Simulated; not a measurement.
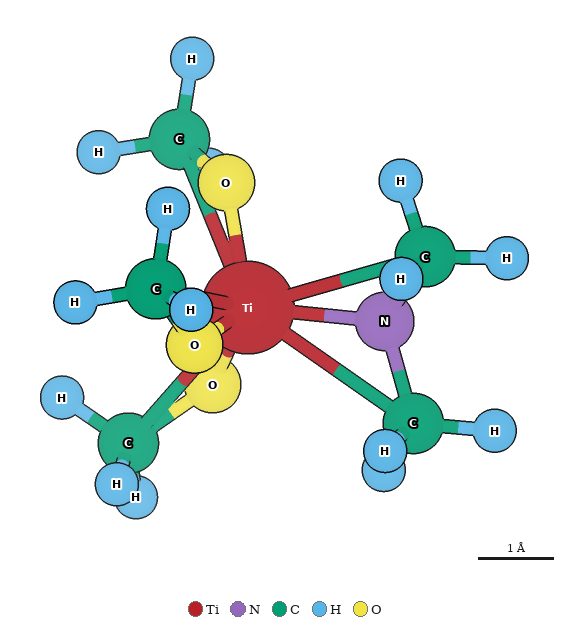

**Figure 1.** The starting structure (ball-and-stick view, seen at a tilt). Sticks mark near contacts. Bond lengths as drawn: C–H 1.10 to 1.11 Å, C–N 1.45 Å, C–O 1.39 Å, C–Ti 2.75 to 2.84 Å, N–Ti 1.86 Å and O–Ti 1.73 to 1.74 Å.

**Geometry relaxation of C5H15NO3Ti (part 1 of 2)**

The run: geometry relaxation of C5H15NO3Ti (Ti(NMe2)(OMe)3). Method and program: RKS r2SCAN-D4/def2-SVP.

The geometry: GFN2-xTB start. Figures and captions count atoms from 1; the log counts them from 0 in places.

### Input file
```yaml
crystal:
  periodic: [false, false, false]
  atoms:
    - {symbol: Ti, position_ang: [0.010770, -0.224100, -0.164670]}
    - {symbol: N, position_ang: [0.103980, -0.500750, 1.676350]}
    - {symbol: C, position_ang: [-1.197270, -0.395700, 2.305680]}
    - {symbol: C, position_ang: [1.057290, 0.388120, 2.308980]}
    - {symbol: H, position_ang: [-1.129760, -0.644970, 3.377200]}
    - {symbol: H, position_ang: [-1.883520, -1.103350, 1.827840]}
    - {symbol: H, position_ang: [-1.614940, 0.629670, 2.222980]}
    - {symbol: H, position_ang: [2.020780, 0.304720, 1.793520]}
    - {symbol: H, position_ang: [0.718930, 1.444940, 2.282020]}
    - {symbol: H, position_ang: [1.201330, 0.113060, 3.366790]}
    - {symbol: O, position_ang: [1.632100, -0.390490, -0.757460]}
    - {symbol: C, position_ang: [2.107330, -1.284540, -1.706530]}
    - {symbol: H, position_ang: [1.756030, -2.308920, -1.492690]}
    - {symbol: H, position_ang: [3.208850, -1.285060, -1.698740]}
    - {symbol: H, position_ang: [1.772490, -0.994740, -2.718660]}
    - {symbol: O, position_ang: [-0.584490, 1.384870, -0.432370]}
    - {symbol: C, position_ang: [0.092520, 2.538600, -0.806240]}
    - {symbol: H, position_ang: [-0.107960, 3.346180, -0.082010]}
    - {symbol: H, position_ang: [-0.251580, 2.879400, -1.797720]}
    - {symbol: H, position_ang: [1.183370, 2.360820, -0.847450]}
    - {symbol: O, position_ang: [-1.096390, -1.411460, -0.770510]}
    - {symbol: C, position_ang: [-2.049540, -1.242280, -1.764060]}
    - {symbol: H, position_ang: [-2.614340, -0.304690, -1.612450]}
    - {symbol: H, position_ang: [-2.760400, -2.083500, -1.747990]}
    - {symbol: H, position_ang: [-1.575560, -1.215810, -2.761820]}
basis:
  gaussian: {orbitals: def2-SVP}
hamiltonian: {xc: r2scan, dispersion: d4}
scf: {lower_state_search: "off"}
output: {orbitals: {seedname: orbitals}}
relax: {f_tol: 0.03, max_steps: 70}
```

Run on 4 threads of Arm Neoverse V1, 23 GiB of memory available, shared host.

Command:
```bash
dft run in.yaml --threads 4 --pin off --events-out ev --progress --plain --max-ram 6963MiB
```

### The program's output
```
Functional definition: r2SCAN
  name "r2SCAN"
  cite "Furness, Kaplan, Ning, Perdew & Sun, J. Phys. Chem. Lett. 11, 8208 (2020) doi:10.1021/acs.jpclett.0c02405"
  cite "Furness, Kaplan, Ning, Perdew & Sun, J. Phys. Chem. Lett. 11, 9248 (2020) doi:10.1021/acs.jpclett.0c03077"
  parent r2scan
  parameter k0 = 0.174
  parameter k1 = 0.065
  parameter a1 = 4.9479
  exchange = r2scan_x(k0 = k0, k1 = k1, a1 = a1)
  correlation = r2scan_c
these checks for a lower state are left out or cut short: stability, starts, cluster_reference, orbital_swaps, neighbouring_geometries, increment
2641 factors; their error is unknown
mean field evaluation 1: about -36136.6575 eV, gradient 1.0e2 eV
mean field evaluation 2: about -35883.7821 eV, gradient 3.9e2 eV
mean field evaluation 4: about -36153.8150 eV, gradient 5.4e1 eV
mean field evaluation 8: about -36159.5330 eV, gradient 3.0e-1 eV
mean field evaluation 16: about -36159.4360 eV, gradient 2.5e-2 eV
mean field -36159.43598397 eV, -1328.8347626649 hartree, gradient 7.9e-6 eV, S^2 0.000000; 0 other end points of the search recorded, 0 dependent functions left out
the calculation of the forces begins
reference -36159.43601434 eV, -1328.8347637811 hartree; 49, 49 occupied and 183, 183 virtual orbitals, 2641 factors
relax step   1: F+E_penalty+E_count = -36159.62138433 eV  Δ(F+E_penalty+E_count) = +0.000e0 eV  max|allowed force component| = 1.847e0 eV/Å  Δτ_max = 0.0000 Å  (26 SCF iters, accepted)
these checks for a lower state are left out or cut short: stability, starts, cluster_reference, orbital_swaps, neighbouring_geometries, increment
2641 factors; their error is unknown
mean field evaluation 32: about -36159.9731 eV, gradient 2.9e-1 eV
mean field -36159.87674959 eV, -1328.8509605026 hartree, gradient 4.0e-6 eV, S^2 0.000000; 0 other end points of the search recorded, 0 dependent functions left out
[... from here on the field's lines of each further geometry are left out, up to the last ...]
relax step   2: F+E_penalty+E_count = -36160.06414829 eV  Δ(F+E_penalty+E_count) = -4.428e-1 eV  max|allowed force component| = 8.813e-1 eV/Å  Δτ_max = 0.1814 Å  (22 SCF iters, accepted)
relax step   3: F+E_penalty+E_count = -36160.15906578 eV  Δ(F+E_penalty+E_count) = -9.492e-2 eV  max|allowed force component| = 3.233e-1 eV/Å  Δτ_max = 0.1950 Å  (23 SCF iters, accepted)
relax step   4: F+E_penalty+E_count = -36160.23444838 eV  Δ(F+E_penalty+E_count) = -7.538e-2 eV  max|allowed force component| = 4.260e-1 eV/Å  Δτ_max = 0.2000 Å  (27 SCF iters, accepted)
relax step   5: F+E_penalty+E_count = -36160.26016613 eV  Δ(F+E_penalty+E_count) = -2.572e-2 eV  max|allowed force component| = 4.830e-1 eV/Å  Δτ_max = 0.1998 Å  (29 SCF iters, accepted)
relax step   6: F+E_penalty+E_count = -36160.27206622 eV  Δ(F+E_penalty+E_count) = -1.190e-2 eV  max|allowed force component| = 3.758e-1 eV/Å  Δτ_max = 0.1953 Å  (28 SCF iters, accepted)
relax step   7: F+E_penalty+E_count = -36160.30525679 eV  Δ(F+E_penalty+E_count) = -3.319e-2 eV  max|allowed force component| = 1.052e-1 eV/Å  Δτ_max = 0.1067 Å  (22 SCF iters, accepted)
relax step   8: F+E_penalty+E_count = -36160.31616338 eV  Δ(F+E_penalty+E_count) = -1.091e-2 eV  max|allowed force component| = 1.095e-1 eV/Å  Δτ_max = 0.2000 Å  (21 SCF iters, accepted)
relax step   9: F+E_penalty+E_count = -36160.31111232 eV  Δ(F+E_penalty+E_count) = +5.051e-3 eV  max|allowed force component| = 5.673e-1 eV/Å  Δτ_max = 0.1951 Å  (22 SCF iters, rejected (line search))
relax step  10: F+E_penalty+E_count = -36160.31354751 eV  Δ(F+E_penalty+E_count) = +2.616e-3 eV  max|allowed force component| = 4.321e-1 eV/Å  Δτ_max = 0.0975 Å  (22 SCF iters, rejected (line search))
relax step  11: F+E_penalty+E_count = -36160.31962508 eV  Δ(F+E_penalty+E_count) = -3.462e-3 eV  max|allowed force component| = 2.336e-2 eV/Å  Δτ_max = 0.0466 Å  (23 SCF iters, accepted)
relax step  12: F+E_penalty+E_count = -36160.32413828 eV  Δ(F+E_penalty+E_count) = -4.513e-3 eV  max|allowed force component| = 1.252e-1 eV/Å  Δτ_max = 0.0976 Å  (22 SCF iters, accepted)
relax step  13: F+E_penalty+E_count = -36160.32527365 eV  Δ(F+E_penalty+E_count) = -1.135e-3 eV  max|allowed force component| = 3.220e-1 eV/Å  Δτ_max = 0.1217 Å  (21 SCF iters, accepted)
relax step  14: F+E_penalty+E_count = -36160.33106934 eV  Δ(F+E_penalty+E_count) = -5.796e-3 eV  max|allowed force component| = 1.221e-1 eV/Å  Δτ_max = 0.0375 Å  (23 SCF iters, accepted)
relax step  15: F+E_penalty+E_count = -36160.33514552 eV  Δ(F+E_penalty+E_count) = -4.076e-3 eV  max|allowed force component| = 7.924e-2 eV/Å  Δτ_max = 0.0589 Å  (22 SCF iters, accepted)
relax step  16: F+E_penalty+E_count = -36160.33936710 eV  Δ(F+E_penalty+E_count) = -4.222e-3 eV  max|allowed force component| = 6.998e-2 eV/Å  Δτ_max = 0.1139 Å  (21 SCF iters, accepted)
relax step  17: F+E_penalty+E_count = -36160.33898622 eV  Δ(F+E_penalty+E_count) = +3.809e-4 eV  max|allowed force component| = 2.022e-1 eV/Å  Δτ_max = 0.1276 Å  (21 SCF iters, rejected (line search))
relax step  18: F+E_penalty+E_count = -36160.34191011 eV  Δ(F+E_penalty+E_count) = -2.543e-3 eV  max|allowed force component| = 4.491e-2 eV/Å  Δτ_max = 0.0622 Å  (22 SCF iters, accepted)
relax step  19: F+E_penalty+E_count = -36160.34410071 eV  Δ(F+E_penalty+E_count) = -2.191e-3 eV  max|allowed force component| = 4.555e-2 eV/Å  Δτ_max = 0.0976 Å  (22 SCF iters, accepted)
relax step  20: F+E_penalty+E_count = -36160.34463622 eV  Δ(F+E_penalty+E_count) = -5.355e-4 eV  max|allowed force component| = 1.068e-1 eV/Å  Δτ_max = 0.1137 Å  (21 SCF iters, accepted)
relax step  21: F+E_penalty+E_count = -36160.34584308 eV  Δ(F+E_penalty+E_count) = -1.207e-3 eV  max|allowed force component| = 4.868e-2 eV/Å  Δτ_max = 0.0208 Å  (24 SCF iters, accepted)
relax step  22: F+E_penalty+E_count = -36160.34658091 eV  Δ(F+E_penalty+E_count) = -7.378e-4 eV  max|allowed force component| = 8.841e-3 eV/Å  Δτ_max = 0.0273 Å  (24 SCF iters, accepted)
relax step  23: F+E_penalty+E_count = -36160.34712837 eV  Δ(F+E_penalty+E_count) = -5.475e-4 eV  max|allowed force component| = 1.544e-2 eV/Å  Δτ_max = 0.0532 Å  (23 SCF iters, accepted)
relax step  24: F+E_penalty+E_count = -36160.34570018 eV  Δ(F+E_penalty+E_count) = +1.428e-3 eV  max|allowed force component| = 1.759e-1 eV/Å  Δτ_max = 0.1422 Å  (21 SCF iters, rejected (line search))
relax step  25: F+E_penalty+E_count = -36160.34757613 eV  Δ(F+E_penalty+E_count) = -4.478e-4 eV  max|allowed force component| = 3.191e-2 eV/Å  Δτ_max = 0.0691 Å  (22 SCF iters, accepted)
the calculation of the forces begins
reference -36160.16803030 eV, -1328.8616648713 hartree; 49, 49 occupied and 183, 183 virtual orbitals, 2641 factors
relax step  26: F+E_penalty+E_count = -36160.34771208 eV  Δ(F+E_penalty+E_count) = -1.360e-4 eV  max|allowed force component| = 3.367e-2 eV/Å  Δτ_max = 0.0352 Å  (23 SCF iters, accepted)
these checks for a lower state are left out or cut short: stability, starts, cluster_reference, orbital_swaps, neighbouring_geometries, increment
2641 factors; their error is unknown
mean field -36160.16813065 eV, -1328.8616685589 hartree, gradient 1.9e-6 eV, S^2 0.000000; 0 other end points of the search recorded, 0 dependent functions left out
the calculation of the forces begins
reference -36160.16815606 eV, -1328.8616694931 hartree; 49, 49 occupied and 183, 183 virtual orbitals, 2641 factors
relax step  27: F+E_penalty+E_count = -36160.34783939 eV  Δ(F+E_penalty+E_count) = -1.273e-4 eV  max|allowed force component| = 1.917e-2 eV/Å  Δτ_max = 0.0219 Å  (24 SCF iters, accepted)
```

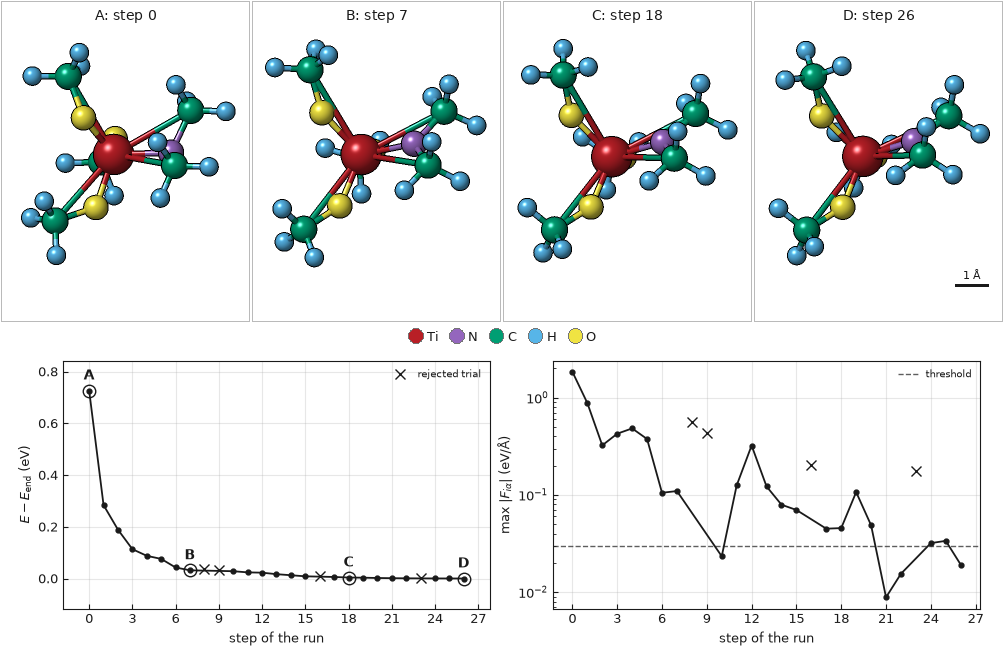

**Figure 2.** Frames of the relaxation (ball-and-stick view, seen at a tilt) above the curves, on which the letters mark them (the first geometry is step 0 here and step 1 in the log).

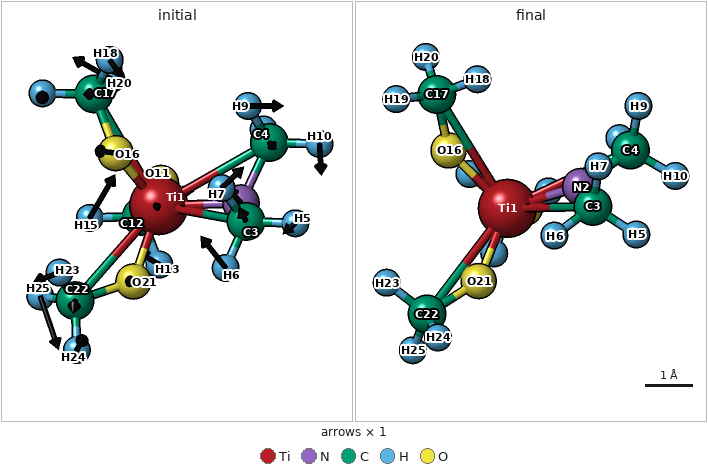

**Figure 3.** Before (left) and after (right) the relaxation, at one scale (ball-and-stick view, seen at a tilt). The black arrows give the displacements, at true length. The energy falls by 0.726 eV in 26 geometry steps. The largest force component goes from 1.8 to 0.019 eV/Å. The line search rejected the trial steps at points 8, 9, 16, 23 (counted from 0) and went back. H25 moves most after the best rigid fit: 1.28 Å. By element the largest moves are H 1.28 Å, O 0.87 Å, C 0.58 Å, N 0.51 Å, Ti 0.19 Å. Among the contacts that change: Ti1–C12 2.810 → 3.098 Å, Ti1–C22 2.800 → 3.055 Å, Ti1–C17 2.837 → 3.039 Å, Ti1–C4 2.755 → 2.940 Å. Among the angles that change: Ti1–C17–H20 83.1° → 118.3°, Ti1–C17–H18 124.0° → 91.4°, Ti1–C3–H7 92.3° → 124.3°. (Atoms are counted from 1 in the order of the input.)

```
Total energy: -36160.34786481 eV, -1328.8682736677 hartree
Atom 0 at     0.058839    -0.288678    -0.332980 Å, force     0.000416     0.001584    -0.002823 eV/Å
Atom 1 at    -0.012901    -0.028971     1.538433 Å, force    -0.001949     0.003225     0.001216 eV/Å
Atom 2 at    -1.252373    -0.006403     2.278601 Å, force     0.000458    -0.003054     0.001195 eV/Å
Atom 3 at     1.164283     0.130894     2.358973 Å, force     0.000614    -0.003280     0.001041 eV/Å
Atom 4 at    -1.278119    -0.799548     3.055208 Å, force    -0.000481     0.002502    -0.001534 eV/Å
Atom 5 at    -2.107526    -0.172073     1.604864 Å, force     0.002119     0.000075     0.000416 eV/Å
Atom 6 at    -1.407659     0.961827     2.798745 Å, force     0.001005    -0.000401    -0.000358 eV/Å
Atom 7 at     2.074401     0.062114     1.743177 Å, force    -0.001862    -0.000675    -0.000005 eV/Å
Atom 8 at     1.175607     1.110076     2.881670 Å, force    -0.000500    -0.000606    -0.000264 eV/Å
Atom 9 at     1.225574    -0.654847     3.141119 Å, force     0.000210     0.002541    -0.001811 eV/Å
Atom 10 at     1.653308    -1.012897    -0.731321 Å, force    -0.001869     0.002860    -0.000915 eV/Å
Atom 11 at     2.672965    -1.355772    -1.608323 Å, force     0.006062    -0.004229    -0.001213 eV/Å
Atom 12 at     2.427182    -2.273554    -2.175509 Å, force     0.001374     0.004059     0.001827 eV/Å
Atom 13 at     3.610932    -1.546400    -1.053592 Å, force    -0.005413     0.000790    -0.002904 eV/Å
Atom 14 at     2.870603    -0.545615    -2.336629 Å, force     0.000103    -0.003568     0.002152 eV/Å
Atom 15 at    -0.075469     1.315325    -1.142228 Å, force     0.000567    -0.005381     0.002612 eV/Å
Atom 16 at    -0.171077     2.684551    -0.919491 Å, force    -0.002405     0.019171    -0.001150 eV/Å
Atom 17 at    -0.251847     2.918771     0.160417 Å, force     0.001253    -0.000033    -0.017552 eV/Å
Atom 18 at    -1.061145     3.103340    -1.427411 Å, force     0.017210    -0.007436     0.011061 eV/Å
Atom 19 at     0.717483     3.211755    -1.317434 Å, force    -0.017840    -0.008443     0.008085 eV/Å
Atom 20 at    -1.380994    -1.243360    -0.832582 Å, force    -0.004032    -0.001666    -0.000433 eV/Å
Atom 21 at    -2.435191    -1.364401    -1.731001 Å, force     0.006183     0.001262     0.003499 eV/Å
Atom 22 at    -2.556793    -0.446789    -2.338825 Å, force    -0.000777     0.000602    -0.000953 eV/Å
Atom 23 at    -3.384839    -1.545141    -1.193194 Å, force    -0.000086    -0.000351    -0.000593 eV/Å
Atom 24 at    -2.275224    -2.214183    -2.420693 Å, force    -0.000358     0.000455    -0.000595 eV/Å
Dipole moment:    -0.018610     0.160956    -0.023090 e Å
Checks for a lower state left out: stability, starts, cluster_reference, orbital_swaps, neighbouring_geometries, increment
```

### Trajectory as extended XYZ (Å, eV, eV/Å), 9 of the 27 frames kept, from step=1 to step=27
```
25
Properties=species:S:1:pos:R:3:forces:R:3 step=1 energy=-36159.62138
Ti    0.0108   -0.2241   -0.1647    0.1695  -0.8419   1.6544
N     0.1040   -0.5008    1.6764   -0.0938   0.4083   1.0854
C    -1.1973   -0.3957    2.3057    0.1630  -0.1409  -0.0716
C     1.0573    0.3881    2.3090   -0.0600  -0.2365  -0.0790
H    -1.1298   -0.6450    3.3772   -0.0757  -0.0647   0.1938
H    -1.8835   -1.1034    1.8278   -0.2586  -0.0763   0.0028
H    -1.6149    0.6297    2.2230   -0.1335   0.0528   0.0759
H     2.0208    0.3047    1.7935    0.2484   0.0982   0.0112
H     0.7189    1.4449    2.2820    0.0673   0.1466   0.0852
H     1.2013    0.1131    3.3668    0.1120   0.0045   0.1910
O     1.6321   -0.3905   -0.7575    1.8459   0.0867  -0.6960
C     2.1073   -1.2845   -1.7065    0.4011  -0.2070  -0.2849
H     1.7560   -2.3089   -1.4927    0.0317  -0.0915  -0.0957
H     3.2088   -1.2851   -1.6987    0.1158  -0.0707  -0.0698
H     1.7725   -0.9947   -2.7187    0.0423  -0.0856  -0.1085
O    -0.5845    1.3849   -0.4324   -0.8341   1.8472  -0.3647
C     0.0925    2.5386   -0.8062   -0.0351   0.4899  -0.0449
H    -0.1080    3.3462   -0.0820    0.0560   0.1127  -0.0072
H    -0.2516    2.8794   -1.7977    0.0535   0.0838  -0.0720
H     1.1834    2.3608   -0.8475    0.0437   0.1008  -0.0557
O    -1.0964   -1.4115   -0.7705   -1.1283  -1.4405  -0.7521
C    -2.0495   -1.2423   -1.7641   -0.4493  -0.1563  -0.3147
H    -2.6143   -0.3047   -1.6124   -0.0772   0.0279  -0.1031
H    -2.7604   -2.0835   -1.7480   -0.1189  -0.0600  -0.0679
H    -1.5756   -1.2158   -2.7618   -0.0859   0.0124  -0.1120
```

Timing: the r2SCAN-D4/def2-SVP relaxation behind this (25 atoms in its input) took 3.2 min on 4 threads of Arm Neoverse V1. The machine was shared, so the time is rough. The program was a development build.
